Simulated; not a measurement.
# Be3Si: single points about a listed cell, part 2 of 2

Aim: see how energy, forces, stress and gap of Be3Si answer to moves of single atoms, further strains and shifts, swapped elements, distortions that keep the symmetry. Nothing is relaxed unless a step says so.

DFT PBEsol, scalar-relativistic, plane waves, PAW.

## 6. One element swapped, cell strained: Si → C, first probe

Against the listed cell: C takes all sites of Si, and lengths are scaled by 0.947 as a first guess of the size; strain xx, yy, zz, yz, xz, xy = +0.8, +0.8, +0.8, +0.0, +0.0, +0.0 %.

Contents of input.yaml:

```yaml
crystal:
  lattice:
    - [-1.6292428192, 1.6292428192, 3.2699495999]
    - [1.6292428192, -1.6292428192, 3.2699495999]
    - [1.6292428192, 1.6292428192, -3.2699495999]
  atoms:
    - { symbol: Be, position: [0.75, 0.25, 0.5] }
    - { symbol: Be, position: [0.25, 0.75, 0.5] }
    - { symbol: Be, position: [0.5, 0.5, 0.0] }
    - { symbol: C, position: [0.0, 0.0, 0.0] }
basis:
  ecutwfc: 420
kpoints:
  mp_grid: { grid: [8, 8, 8] }
hamiltonian:
  xc: pbesol
scf:
  occupations: { method: gaussian, width: 0.1 }
output:
  forces: true
  stress: true
  eigenvalues: true
```

Started as:

```console
$ dft run input.yaml --threads 1 --pin off --max-ram 1331MiB --backend cpu --events-out ev --progress --plain --runs-dir out
```

The log of the run (excerpt; [...] marks lines left out):

```text
Warning: RAYON_NUM_THREADS=1 ignored (pool sized by the plan → 1); use --threads N
[...]
Pseudopotentials: kind: paw
Pseudopotential: Be, paw, valence charge 2, recommended cutoff 420 eV (normal), Be.paw
Pseudopotential: C, paw, valence charge 4, recommended cutoff 420 eV (normal), C.paw
Functional definition: PBEsol
[...]
Crystal: 4 atoms, lattice volume = 34.719 Å³
Basis set: ecut = 420 eV, 695 PW (Γ), exchange–correlation on 54×54×54 points (8 copies of the dense FFT grid, shifted against one another)
Bands: 9, of which v1, the nominal top of the filled ones, is band 5 counted from 1 (4 counted from 0)
Symmetry: 16 space group operations
Space group: I4/mmm (ITA 139), of the structure as read, at distance tolerance 3.3e-5 Å
k-points: 59 of 512
[...]
SCF iter   1: F=—  HF=-514.280636 eV  |F-HF|=—  |Δ(HF+E_count)|=         —  Δρ=4.85e-3  dr2=8.85e-3  ethr=1.77e-3  ⟨swp⟩=5.1  Hψ=3472  notcnv=0
[...]
SCF iter   6: F=-514.277907 eV  HF=-514.277907 eV  |F-HF|=2.18e-9  |Δ(HF+E_count)|=   8.49e-9  Δρ=2.45e-6  dr2=2.80e-9  ethr=4.20e-10  ⟨swp⟩=2.4  Hψ=1896  notcnv=0
[...]
SCF converged after 6 iterations
Free energy (F): -514.277907 eV
[...]
E sigma→0 (E₀):  -514.274244 eV
Entropy (-TS):   -0.007325 eV (-1.831 meV/atom)
Fermi energy:    7.934194 eV
[...]
--- Forces (eV/Å), atoms counted from 1 ---
  atom   1  Be     0.00000000     0.00000000     0.00000000
  atom   2  Be    -0.00000000     0.00000000     0.00000000
  atom   3  Be    -0.00000000     0.00000000     0.00000000
  atom   4  C      0.00000000     0.00000000    -0.00000000
[...]
--- Stress (GPa, compression-positive) ---
      -29.412142      -0.000000      -0.000000
       -0.000000     -29.412142      -0.000000
       -0.000000      -0.000000     -11.893079
  P = ⅓ Tr σ = -23.5725 GPa (-235.725 kbar)
--- Band table (eV; the first three rows and the last of 59) ---
  k-point 0: bands = ["-5.8348", "3.9851", "6.0801", "6.0801", "6.1562", "8.9110", "8.9110", "9.3481", "11.2860"]
[...]
```

It took 2.7 s on 1 thread of an x86-64 CPU, shared host; peak memory 0.33 GiB.

## 7. One element swapped, cell strained: Si → C

input.yaml: that of step 6 with these lines changed.

```diff
@@ -13,3 +13,3 @@
 kpoints:
-  mp_grid: { grid: [8, 8, 8] }
+  mp_grid: { grid: [18, 18, 18] }
 hamiltonian:
```

Started as:

```console
$ dft run input.yaml --threads 1 --pin off --max-ram 1331MiB --backend cpu --events-out ev --progress --plain --runs-dir out
```

The log of the run (excerpt; [...] marks lines left out):

```text
Warning: RAYON_NUM_THREADS=1 ignored (pool sized by the plan → 1); use --threads N
[...]
[... 4 set-up lines as earlier in the session ...]
[...]
Crystal: 4 atoms, lattice volume = 34.719 Å³
Basis set: ecut = 420 eV, 695 PW (Γ), exchange–correlation on 54×54×54 points (8 copies of the dense FFT grid, shifted against one another)
Bands: 9, of which v1, the nominal top of the filled ones, is band 5 counted from 1 (4 counted from 0)
[... 2 set-up lines as earlier in the session ...]
k-points: 480 of 5832
[...]
SCF iter   1: F=—  HF=-514.277685 eV  |F-HF|=—  |Δ(HF+E_count)|=         —  Δρ=4.76e-3  dr2=7.65e-3  ethr=1.77e-3  ⟨swp⟩=5.1  Hψ=28302  notcnv=0
[...]
SCF iter   6: F=-514.275247 eV  HF=-514.275247 eV  |F-HF|=3.44e-9  |Δ(HF+E_count)|=   1.29e-8  Δρ=2.97e-6  dr2=4.41e-9  ethr=5.97e-10  ⟨swp⟩=2.4  Hψ=15539  notcnv=0
[...]
SCF converged after 6 iterations
Free energy (F): -514.275247 eV
[...]
E sigma→0 (E₀):  -514.272584 eV
Entropy (-TS):   -0.005326 eV (-1.331 meV/atom)
Fermi energy:    7.945573 eV
[...]
--- Forces (eV/Å), atoms counted from 1 ---
  atom   1  Be     0.00000000     0.00000000     0.00000000
  atom   2  Be     0.00000000     0.00000000     0.00000000
  atom   3  Be    -0.00000000     0.00000000    -0.00000000
  atom   4  C      0.00000000     0.00000000     0.00000000
[...]
--- Stress (GPa, compression-positive) ---
      -29.411106       0.000000      -0.000000
        0.000000     -29.411106      -0.000000
        0.000000       0.000000     -11.640328
  P = ⅓ Tr σ = -23.4875 GPa (-234.875 kbar)
--- Band table (eV; the first three rows and the last of 480) ---
  k-point 0: bands = ["-5.8323", "3.9889", "6.0829", "6.0829", "6.1592", "8.9117", "8.9117", "9.3491", "11.2848"]
[...]
```

Run time: 20 s. Hardware: 1 thread of an x86-64 CPU, shared host; peak memory 0.46 GiB.

## 8. A change within the space group

The change: strain xx, yy, zz, yz, xz, xy = -3.0, -3.0, +3.0, +0.0, +0.0, +0.0 %.

Contents of input.yaml:

```yaml
crystal:
  lattice:
    - [-1.6540579068, 1.6540579068, 3.5251423634]
    - [1.6540579068, -1.6540579068, 3.5251423634]
    - [1.6540579068, 1.6540579068, -3.5251423634]
  atoms:
    - { symbol: Be, position: [0.75, 0.25, 0.5] }
    - { symbol: Be, position: [0.25, 0.75, 0.5] }
    - { symbol: Be, position: [0.5, 0.5, 0.0] }
    - { symbol: Si, position: [0.0, 0.0, 0.0] }
basis:
  ecutwfc: 420
kpoints:
  mp_grid: { grid: [18, 18, 18] }
hamiltonian:
  xc: pbesol
scf:
  occupations: { method: gaussian, width: 0.1 }
output:
  forces: true
  stress: true
  eigenvalues: true
  write_density: true
  write_potential: true
  elf: true
  volumetric_format: npy
```

Started as:

```console
$ dft run input.yaml --threads 1 --pin off --max-ram 1331MiB --backend cpu --events-out ev --progress --plain --runs-dir out
```

The log of the run (excerpt; [...] marks lines left out):

```text
Warning: RAYON_NUM_THREADS=1 ignored (pool sized by the plan → 1); use --threads N
[...]
[... 4 set-up lines as earlier in the session ...]
[...]
Crystal: 4 atoms, lattice volume = 38.578 Å³
Basis set: ecut = 420 eV, 759 PW (Γ), exchange–correlation on 60×60×60 points (8 copies of the dense FFT grid, shifted against one another)
Bands: 9, of which v1, the nominal top of the filled ones, is band 5 counted from 1 (4 counted from 0)
[... 1 set-up line as earlier in the session ...]
Space group: I4/mmm (ITA 139), of the structure as read, at distance tolerance 3.4e-5 Å
k-points: 480 of 5832
[...]
SCF iter   1: F=—  HF=-891.511193 eV  |F-HF|=—  |Δ(HF+E_count)|=         —  Δρ=2.12e-3  dr2=1.66e-3  ethr=1.77e-3  ⟨swp⟩=5.1  Hψ=32044  notcnv=0
[...]
SCF iter   6: F=-891.510716 eV  HF=-891.510716 eV  |F-HF|=2.02e-11  |Δ(HF+E_count)|=  7.70e-10  Δρ=3.25e-7  dr2=4.04e-11  ethr=2.63e-11  ⟨swp⟩=4.8  Hψ=21460  notcnv=0
[...]
SCF converged after 6 iterations
Free energy (F): -891.510716 eV
[...]
E sigma→0 (E₀):  -891.507962 eV
Entropy (-TS):   -0.005508 eV (-1.377 meV/atom)
Fermi energy:    9.079226 eV
[...]
--- Forces (eV/Å), atoms counted from 1 ---
  atom   1  Be     0.00000000    -0.00000000     0.00000000
  atom   2  Be    -0.00000000    -0.00000000     0.00000000
  atom   3  Be     0.00000000     0.00000000     0.00000000
  atom   4  Si     0.00000000     0.00000000    -0.00000000
[...]
--- Stress (GPa, compression-positive) ---
        6.825983       0.000000       0.000000
        0.000000       6.825983       0.000000
        0.000000       0.000000      -8.819789
  P = ⅓ Tr σ = 1.6107 GPa (16.107 kbar)
--- Band table (eV; the first three rows and the last of 480) ---
  k-point 0: bands = ["-3.8120", "4.9349", "8.5977", "8.5977", "9.0394", "9.3819", "9.3819", "10.4811", "11.7568"]
[...]
```

Run time: 26 s. Hardware: 1 thread of an x86-64 CPU, shared host; peak memory 0.47 GiB.

Axes a, b and c in the maps are those of this run's conventional cell (a, b, c = 3.308, 3.308, 7.050 Å).

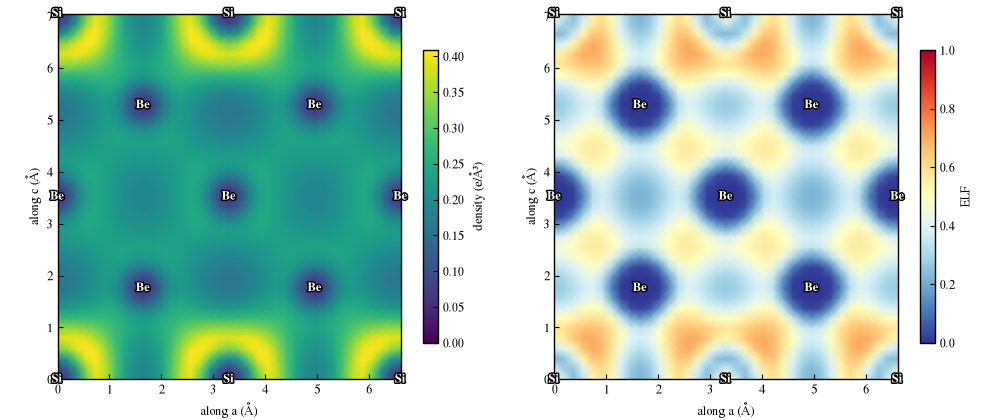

Density (left) and ELF (right) in a lattice plane of the grid's cell (edges 3.31 and 7.05 Å, at 0.000 of the third edge), which holds Be and Si. Only atoms in the plane are labelled. Both are smooth fields of the valence electrons: close to the nuclei they are not physical.

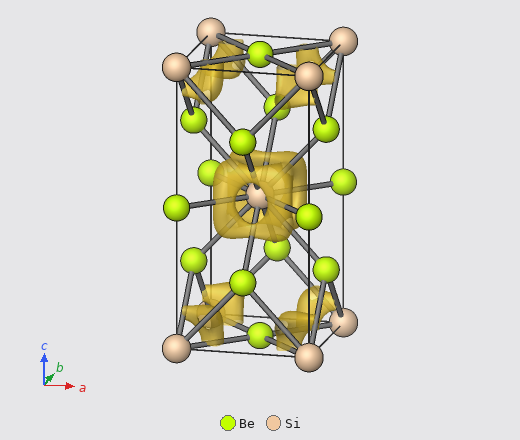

Surface of ELF = 0.69, drawn in one cell.

Maxima of ELF outside the ion cores: 0.75 beside Si, off the lines to its neighbours, 1.0 Å from Si.

## 9. Results

This closing draws on all 2 parts.

```
step                                        case  energy (meV/atom)  pressure (GPa)  largest force (eV/Å)  gap on the mesh (eV)
   2                     a single atom displaced               +0.0            -1.0                  1.02                  0.00
   3                  a change within a subgroup             +46.8*           -13.6                  0.00                  0.00
   5              a distortion of lower symmetry               -4.3            -5.4                  0.40                  0.00
   7  one element swapped, cell strained: Si → C                n/a           -23.5                  0.00                  0.00
   8             a change within the space group             -10.1*             1.6                  0.00                  0.00
```

Energies are counted from step 2, with the smearing taken to zero; a star marks another k mesh, which can shift energies by itself, so starred rows don't rank against the others. Other atoms or functionals have another zero of energy (n/a). A gap of 0.00 means none on the mesh at this level.

In words: Among the distorted cells of the listed formula and level the largest force, 1.02 eV/Å, acts on Be2 in step 2. The pressure is 1.6 GPa in the smallest cell and -13.6 GPa in the largest; between them shape and moved atoms count too. The distorted cells of the listed formula and level show no gap on the mesh.
